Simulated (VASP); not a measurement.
**HfS2: GW quasiparticle gap**

Wanted: how far GW moves the Kohn-Sham levels of HfS2. The cell is of the CdI2 type, one of the forms listed for this formula. The start joins lattice constants measured in a paper with the fractional positions of a database entry.

Method: PBE; plane waves and PAW (Hf_sv_GW, S_GW), in the first sound run; inputs show where later runs differ, in VASP 6.6.1.

**Measured values to reproduce.**

“Stress-Tuned Optical Transitions in Layered 1T-MX2 (M=Hf, Zr, Sn; X=S, Se) Crystals” (2022, pmc:9565717) quotes from earlier work for HfS2, 1T layered (bulk crystal): band gap (fundamental indirect gap, first of three quoted experimental values) 1.96 eV [Literature value, temperature not stated; other quoted experiments give 1.80 and 1.87 eV.].

### Step 1. The structure

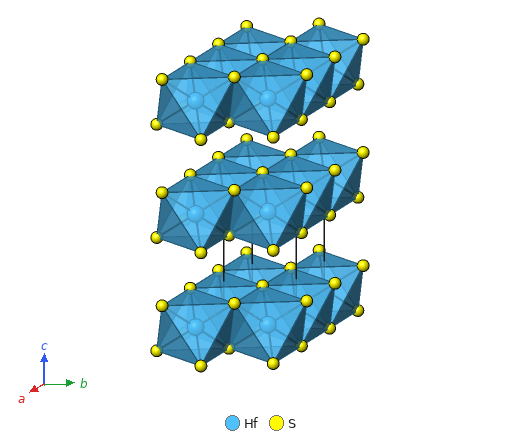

The cell as given, slightly off an axis (hafnium blue, sulfur yellow). 2×1×2 cells are drawn. Some periodic images of atoms are drawn too.

As a file:

```
Hf S
1.0
     3.63500    0.00000    0.00000
    -1.81750    3.14800    0.00000
     0.00000    0.00000    5.85000
Hf S
1 2
Direct
  0.00000 0.00000 0.00000
  0.66667 0.33333 0.75319
  0.33333 0.66667 0.24681
```

### Step 2. Ground state

The orbitals come from a self-consistent PBE run with a tight EDIFF and a narrow smearing. KPOINTS_OPT adds the bands along a path, which shows whether the mesh holds the band edges.

File INCAR:

```
SYSTEM = HfS2
PREC = Accurate
ENCUT = 330
EDIFF = 1E-08
NELM = 100
ISMEAR = 0
SIGMA = 0.01
LREAL = .FALSE.
ALGO = Normal
GGA = PE
NBANDS = 18
LASPH = .TRUE.
LORBIT = 11
LWAVE = .TRUE.
LCHARG = .FALSE.
KPAR = 8
```

File POSCAR:

```
HfS2
1.0
    3.6350000000      0.0000000000      0.0000000000
   -1.8175000000      3.1480020000      0.0000000000
    0.0000000000      0.0000000000      5.8500000000
Hf S
1 2
Direct
    0.0000000000      0.0000000000      0.0000000000
    0.6666666700      0.3333333300      0.7531927088
    0.3333333300      0.6666666700      0.2468072912
```

File KPOINTS:

```
Automatic mesh
0
Gamma
6 6 4
0 0 0
```

File KPOINTS_OPT:

```
Line mode
12
Line-mode
Reciprocal
  0.00000000   0.00000000   0.00000000 GAMMA
  0.50000000   0.00000000   0.00000000 M

  0.50000000   0.00000000   0.00000000 M
  0.33333333   0.33333333   0.00000000 K

  0.33333333   0.33333333   0.00000000 K
  0.00000000   0.00000000   0.00000000 GAMMA

  0.00000000   0.00000000   0.00000000 GAMMA
  0.00000000   0.00000000   0.50000000 A

  0.00000000   0.00000000   0.50000000 A
  0.50000000   0.00000000   0.50000000 L

  0.50000000   0.00000000   0.50000000 L
  0.33333333   0.33333333   0.50000000 H

  0.33333333   0.33333333   0.50000000 H
  0.00000000   0.00000000   0.50000000 A

  0.50000000   0.00000000   0.50000000 L
  0.50000000   0.00000000   0.00000000 M

  0.33333333   0.33333333   0.00000000 K
  0.33333333   0.33333333   0.50000000 H
```

PAW data sets: Hf_sv_GW and S_GW (PBE family, release 64).

Run with:

```console
$ mpirun -np 8 vasp_std
```

Log:

```text
[banner, memory and clock lines left out]
running    8 mpi-ranks, on    1 nodes
 distrk:  each k-point on    1 cores,    8 groups
 distr:  one band on    1 cores,    1 groups

 POSCAR found type information on POSCAR HfS
 POSCAR found :  2 types and       3 ions
|                                                                             |
|           W    W    AA    RRRRR   N    N  II  N    N   GGGG   !!!           |
|           W    W   A  A   R    R  NN   N  II  NN   N  G    G  !!!           |
|           W    W  A    A  R    R  N N  N  II  N N  N  G       !!!           |
|           W WW W  AAAAAA  RRRRR   N  N N  II  N  N N  G  GGG   !            |
|           WW  WW  A    A  R   R   N   NN  II  N   NN  G    G                |
|           W    W  A    A  R    R  N    N  II  N    N   GGGG   !!!           |
|                                                                             |
|     For optimal performance we recommend to set                             |
|       NCORE = 2 up to number-of-cores-per-socket                            |
|     NCORE specifies how many cores store one orbital (NPAR=cpu/NCORE).      |
|     This setting can greatly improve the performance of VASP for DFT.       |
|     The default, NCORE=1 might be grossly inefficient on modern             |
|     multi-core architectures or massively parallel machines. Do your        |
|     Unfortunately you need to use the default for GW and RPA                |
|     calculations (for HF NCORE is supported but not extensively tested      |
|     yet).                                                                   |
|                                                                             |

 LDA part: xc-table for (Slater+PW92), standard interpolation
 POSCAR, INCAR and KPOINTS ok, starting setup
 FFT: planning ... GRIDC
 FFT: planning ... GRID_SOFT
 FFT: planning ... GRID
 WAVECAR not read
 entering main loop
       N       E                     dE             d eps       ncg     rms          rms(c)
DAV:   1     0.126933955804E+03    0.12693E+03   -0.93372E+03   864   0.856E+02
DAV:   2    -0.207802773746E+02   -0.14771E+03   -0.14545E+03  1142   0.234E+02
DAV:   3    -0.282791441739E+02   -0.74989E+01   -0.74841E+01  1134   0.583E+01
DAV:   4    -0.284833068137E+02   -0.20416E+00   -0.20412E+00  1432   0.746E+00
DAV:   5    -0.284845777607E+02   -0.12709E-02   -0.12709E-02  1204   0.598E-01    0.862E+01
DAV:   6    -0.258238056024E+02    0.26608E+01   -0.69852E+00   956   0.125E+01    0.642E+01
DAV:   7    -0.259144542895E+02   -0.90649E-01   -0.39953E+00  1168   0.108E+01    0.612E+00
DAV:   8    -0.256764293972E+02    0.23802E+00   -0.10993E+00   970   0.524E+00    0.350E+00
DAV:   9    -0.256577946389E+02    0.18635E-01   -0.14788E-01  1080   0.201E+00    0.910E+00
DAV:  10    -0.256554867418E+02    0.23079E-02   -0.26939E-02  1102   0.885E-01    0.244E+00
DAV:  11    -0.256555876466E+02   -0.10090E-03   -0.12172E-03  1128   0.210E-01    0.101E+00
DAV:  12    -0.256555530649E+02    0.34582E-04   -0.25714E-04  1118   0.970E-02    0.486E-01
DAV:  13    -0.256555569598E+02   -0.38949E-05   -0.30593E-05  1178   0.312E-02    0.164E-01
DAV:  14    -0.256555579288E+02   -0.96903E-06   -0.37373E-06  1078   0.112E-02    0.158E-02
DAV:  15    -0.256555578772E+02    0.51612E-07   -0.56824E-07  1174   0.426E-03    0.120E-02
DAV:  16    -0.256555578893E+02   -0.12084E-07   -0.10033E-07  1146   0.187E-03    0.298E-04
DAV:  17    -0.256555579106E+02   -0.21313E-07   -0.10472E-08   880   0.648E-04    0.182E-03
DAV:  18    -0.256555579190E+02   -0.84060E-08   -0.13775E-09   578   0.235E-04
   1 F= -.25655558E+02 E0= -.25655558E+02  d E =-.118630-175
 Start KPOINTS_OPT (optional k-point list driver)
k-point batch [1-24\108]
       N       E                     dE             ncg
DAV:   1    -0.328009029858E+04   -0.15204E+05      920
DAV:   2    -0.644949165067E+04   -0.31694E+04     1152
DAV:   3    -0.659404054722E+04   -0.14455E+03     1172
DAV:   4    -0.659869347950E+04   -0.46529E+01     1358
DAV:   5    -0.659872372724E+04   -0.30248E-01     1256
DAV:   6    -0.659872434092E+04   -0.61368E-03     1358
DAV:   7    -0.659872434254E+04   -0.16154E-05     1280
DAV:   8    -0.659872434257E+04   -0.29327E-07     1150
DAV:   9    -0.659872434257E+04   -0.43292E-09     1056
[...]
k-point batch [97-108\108]
       N       E                     dE             ncg
DAV:   1     0.609575667785E+04   -0.10686E+05      488
DAV:   2     0.467653077603E+04   -0.14192E+04      572
DAV:   3     0.461214511951E+04   -0.64386E+02      598
DAV:   4     0.461029842019E+04   -0.18467E+01      644
DAV:   5     0.461028460575E+04   -0.13814E-01      606
DAV:   6     0.461028435970E+04   -0.24605E-03      640
DAV:   7     0.461028435897E+04   -0.72901E-06      604
DAV:   8     0.461028435896E+04   -0.90422E-08      534
 writing wavefunctions
```

The job ended after 8.4 s (8 MPI ranks of Intel Xeon 6975P-C (Granite Rapids), shared host; peak memory 1.4 GiB).

The logs omit lines about the potential files and the build; timing stands in the text.

OUTCAR, selected parts (step 2):

```text
ion  position               nearest neighbor table
   1  0.000  0.000  0.000-   3 2.55   2 2.55   3 2.55   2 2.55   2 2.55   3 2.55
   2  0.667  0.333  0.753-   1 2.55   1 2.55   1 2.55
   3  0.333  0.667  0.247-   1 2.55   1 2.55   1 2.55

  LATTYP: Found a hexagonal cell.
 ALAT       =     3.6350000000
 C/A-ratio  =     1.6093535076

 Subroutine GETGRP returns: Found 12 space group operations
 (whereof 12 operations were pure point group operations)

The static configuration has the point symmetry D_3d.

 Found     24 irreducible k-points:

   k-points           NKPTS =     24   k-points in BZ     NKDIM =     24   number of bands    NBANDS=     18

   dimension x,y,z NGX =    24 NGY =   24 NGZ =   36
   dimension x,y,z NGXF=    48 NGYF=   48 NGZF=   72

   ENCUT  =  330.0 eV  24.25 Ry    4.92 a.u.   5.38  5.38  8.67*2*pi/ulx,y,z

   NELECT =      24.0000    total number of electrons

 k-points in reciprocal lattice and weights: Automatic mesh
   0.00000000  0.00000000  0.00000000       0.007
   0.16666667  0.00000000  0.00000000       0.042
   0.33333333  0.00000000  0.00000000       0.042
   0.50000000  0.00000000  0.00000000       0.021
   0.16666667  0.16666667  0.00000000       0.042
   0.33333333  0.16666667  0.00000000       0.083
   0.33333333  0.33333333  0.00000000       0.014
   0.00000000  0.00000000  0.25000000       0.014
   0.16666667  0.00000000  0.25000000       0.042
[...]
0.33333333  0.16666667  0.50000000       0.083
   0.33333333  0.33333333  0.50000000       0.014

 average (electrostatic) potential at core
       1 -87.3720       2 -89.1808       3 -89.1808

 E-fermi :   4.8878

 k-point     1 :       0.0000    0.0000    0.0000
  band No.  band energies     occupation
    ...
      8       1.8340      2.00000
      9       1.8340      2.00000
     10       4.5413      2.00000
     11       4.5413      2.00000
     12       4.6891      2.00000
     13       6.5819      0.00000
     14       6.5819      0.00000
     15       7.2078      0.00000
     16       9.9741      0.00000
     17       9.9741      0.00000
    ...

 k-point     2 :       0.1667    0.0000    0.0000
  band No.  band energies     occupation
    ...
      8       1.5499      2.00000
      9       1.9883      2.00000
     10       2.9620      2.00000
     11       3.9299      2.00000
     12       4.5696      2.00000
     13       6.4704      0.00000
     14       7.3225      0.00000
     15       7.6571      0.00000
     16       9.6498      0.00000
     17      10.0048      0.00000
    ...

 k-point     3 :       0.3333    0.0000    0.0000
  band No.  band energies     occupation
    ...
      8       1.4472      2.00000
      9       1.5816      2.00000
     10       2.1727      2.00000
     11       3.3610      2.00000
     12       3.5555      2.00000
     13       6.0106      0.00000
     14       8.1884      0.00000
     15       8.4603      0.00000
     16      10.5754      0.00000
     17      10.5880      0.00000
    ...

  Total        0.3065706      0.3065706      0.6204483      0.0000000     -0.0000000      0.0000000
  in kB        7.3374618      7.3374603     14.8498104      0.0000000     -0.0000000      0.0000000
  external PRESSURE =       9.8415775 kB  Pullay stress =       0.0000000 kB

  energy-cutoff  :      330.00
  volume of cell :       66.94
      direct lattice vectors                 reciprocal lattice vectors
     3.635000000  0.000000000  0.000000000     0.275103164  0.158830903  0.000000000
    -1.817500000  3.148002000  0.000000000     0.000000000  0.317661806  0.000000000
     0.000000000  0.000000000  5.850000000     0.000000000  0.000000000  0.170940171

 POSITION                                       TOTAL-FORCE (eV/Angst)
 -----------------------------------------------------------------------------------
      0.00000      0.00000      0.00000         0.000000      0.000000      0.000000
      1.81750      1.04933      4.40618        -0.000000     -0.000000     -0.010299
     -0.00000      2.09867      1.44382         0.000000      0.000000      0.010299
 -----------------------------------------------------------------------------------
    total drift:                                0.000000      0.000000     -0.000000

  FREE ENERGIE OF THE ION-ELECTRON SYSTEM (eV)
  ---------------------------------------------------
  free  energy   TOTEN  =       -25.6555579190 eV

  energy  without entropy=      -25.6555579190  energy(sigma->0) =      -25.65555792

 total charge
# of ion       s       p       d       f       tot
--------------------------------------------------
    1        4.013   5.998   1.211   0.050  11.272
    2        1.331   2.393   0.031   0.000   3.754
    3        1.331   2.393   0.031   0.000   3.754
--------------------------------------------------
tot          6.675  10.784   1.273   0.050  18.781

[... 3 further parts left out ...]
```

This step gave:

```yaml
free_energy_toten: -25.66 eV
fermi_energy: 4.888 eV
pressure: 0.9842 GPa
least_gap_on_mesh_and_path: 0.9906 eV
least_direct_gap_on_mesh_and_path: 1.880 eV
```

The highest empty bands on the path are converged less tightly, to about 0.1 eV. The electronic bands at the labelled points (eV, zero at the valence-band top; v1 is the highest filled band, c1 the lowest empty one):

| point | v4 | v3 | v2 | v1 | c1 | c2 | c3 | c4 |
| --- | --- | --- | --- | --- | --- | --- | --- | --- |
| Γ | -2.86 | -0.15 | -0.15 | -0.01 | 1.89 | 1.89 | 2.51 | 5.28 |
| M | -2.58 | -2.54 | -2.05 | -1.42 | 1.13 | 3.93 | 3.96 | 6.18 |
| K | -3.59 | -2.23 | -2.23 | -1.71 | 2.48 | 3.60 | 3.60 | 5.55 |
| Γ | -2.86 | -0.15 | -0.15 | -0.01 | 1.89 | 1.89 | 2.51 | 5.28 |
| A | -2.82 | -1.91 | -0.30 | -0.30 | 1.84 | 1.84 | 2.77 | 5.74 |
| L | -2.71 | -2.42 | -1.14 | -0.93 | 0.99 | 3.91 | 4.00 | 5.63 |
| H | -3.78 | -2.29 | -1.87 | -1.87 | 2.68 | 3.24 | 3.24 | 6.16 |
| A | -2.82 | -1.91 | -0.30 | -0.30 | 1.84 | 1.84 | 2.77 | 5.74 |
| jump to L | -2.71 | -2.42 | -1.14 | -0.93 | 0.99 | 3.91 | 4.00 | 5.63 |
| M | -2.58 | -2.54 | -2.05 | -1.42 | 1.13 | 3.93 | 3.96 | 6.18 |
| jump to K | -3.59 | -2.23 | -2.23 | -1.71 | 2.48 | 3.60 | 3.60 | 5.55 |
| H | -3.78 | -2.29 | -1.87 | -1.87 | 2.68 | 3.24 | 3.24 | 6.16 |

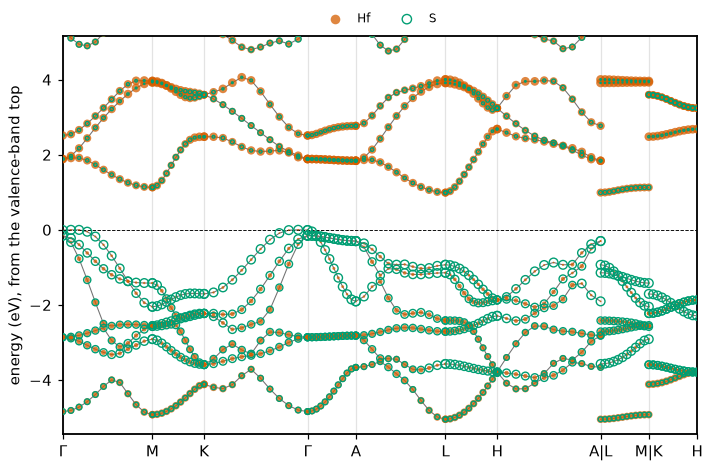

Electronic bands along the path; dots are coloured as in the legend, and their area grows with the weight.

The cell has a gap of 0.991 eV on mesh and path. Spin-orbit coupling is left out, which can shift or reorder these edges.

### Step 3. Empty bands

The next step needs empty bands that the ground-state run didn't converge, so the Hamiltonian is diagonalised exactly for NBANDS bands, in a single step. LOPTICS writes the k-derivatives of the orbitals (WAVEDER), which give the long-wavelength limit of the screening.

File INCAR:

```
SYSTEM = HfS2
PREC = Accurate
ENCUT = 330
ISMEAR = 0
SIGMA = 0.01
LREAL = .FALSE.
GGA = PE
NBANDS = 160
LASPH = .TRUE.
ALGO = Exact
NELM = 1
LWAVE = .TRUE.
LCHARG = .FALSE.
LOPTICS = .TRUE.
NEDOS = 1000
CSHIFT = 0.1
```

POSCAR is that of step 2.

KPOINTS is that of step 2.

Run with:

```console
$ mpirun -np 8 vasp_std
```

Log:

```text
[banner, memory and clock lines left out]
running    8 mpi-ranks, on    1 nodes
 distrk:  each k-point on    8 cores,    1 groups
 distr:  one band on    1 cores,    8 groups

 POSCAR found type information on POSCAR HfS
 POSCAR found :  2 types and       3 ions
 [... a notice as in an earlier step ...]

 LDA part: xc-table for (Slater+PW92), standard interpolation
 found WAVECAR, reading the header
  number of bands has changed, file:    18 present:   160
  trying to continue reading WAVECAR, but it might fail
 POSCAR, INCAR and KPOINTS ok, starting setup
 FFT: planning ... GRIDC
 FFT: planning ... GRID_SOFT
 FFT: planning ... GRID
 reading WAVECAR
 random initialization beyond band           18
 the WAVECAR file was read successfully
 initial charge from wavefunction
 entering main loop
       N       E                     dE             d eps       ncg     rms          rms(c)
DIA:   1    -0.256555579149E+02   -0.25656E+02    0.00000E+00     0   0.000E+00
   1 F= -.25655558E+02 E0= -.25655558E+02  d E =-.110247-108
 writing wavefunctions
 optical routines
 imaginary and real dielectric function
 recalculating local potential from charge density
 direction            1
 direction            2
 direction            3
```

Elapsed: 8.6 s, on 8 MPI ranks; peak memory 1.4 GiB; 52 s of CPU time.

OUTCAR, selected parts (step 3):

```text
The static configuration has the point symmetry D_3d.

 Found     24 irreducible k-points:

   k-points           NKPTS =     24   k-points in BZ     NKDIM =     24   number of bands    NBANDS=    160

   NELECT =      24.0000    total number of electrons

 E-fermi :   4.8442

 k-point     3 :       0.3333    0.0000    0.0000
  band No.  band energies     occupation
    ...
      8       1.4472      2.00000
      9       1.5816      2.00000
     10       2.1727      2.00000
     11       3.3611      2.00000
     12       3.5555      2.00000
     13       6.0106      0.00000
     14       8.1884      0.00000
     15       8.4603      0.00000
     16      10.5754      0.00000
     17      10.5880      0.00000
    ...

  Total        0.3065910      0.3065910      0.6204973     -0.0000000      0.0000000      0.0000000
  in kB        7.3379501      7.3379485     14.8509823     -0.0000000      0.0000000      0.0000000
  external PRESSURE =       9.8422936 kB  Pullay stress =       0.0000000 kB

 POSITION                                       TOTAL-FORCE (eV/Angst)
 -----------------------------------------------------------------------------------
      0.00000      0.00000      0.00000        -0.000000      0.000000      0.000000
      1.81750      1.04933      4.40618         0.000000      0.000000     -0.010291
     -0.00000      2.09867      1.44382        -0.000000      0.000000      0.010291
 -----------------------------------------------------------------------------------
    total drift:                                0.000000      0.000000     -0.000000

  FREE ENERGIE OF THE ION-ELECTRON SYSTEM (eV)
  ---------------------------------------------------
  free  energy   TOTEN  =       -25.6555579149 eV

  energy  without entropy=      -25.6555579149  energy(sigma->0) =      -25.65555791

 plasma frequency squared (from intraband transitions) (eV^2)
  --------------------------------------------------------------------------------------
       0.000      -0.000       0.000
       0.000       0.000       0.000
       0.000       0.000       0.000

[... 13 parts as in an earlier step ...]
```

WAVECAR now holds 160 bands for 24 electrons. Its independent-particle dielectric tensor has xx, yy, zz = 12.6, 12.6, 7.8 on this mesh, which isn't tested for convergence in mesh or bands and lacks local fields.

(Part 1 of 4 ends here.)

[Lines on the potential files, build, host, timing and source positions are cut from VASP's logs without a mark.]

[Logs are printed without paths, hosts, clocks, repeated set-up lines and the standing remarks that a program may print on its own settings, such as how far it seeks lower states.]

[Hosts, paths, dates, database ids (printed as entryN), source tags and the programs' standing remarks are cut or masked in the printed files.]

[Pressures printed for these runs are not shown converged in the cutoff: they can be off by several GPa and have the wrong sign.]

[In band tables of VASP the shares of atoms and orbitals are scaled to a sum of 1 inside the atoms' spheres.]
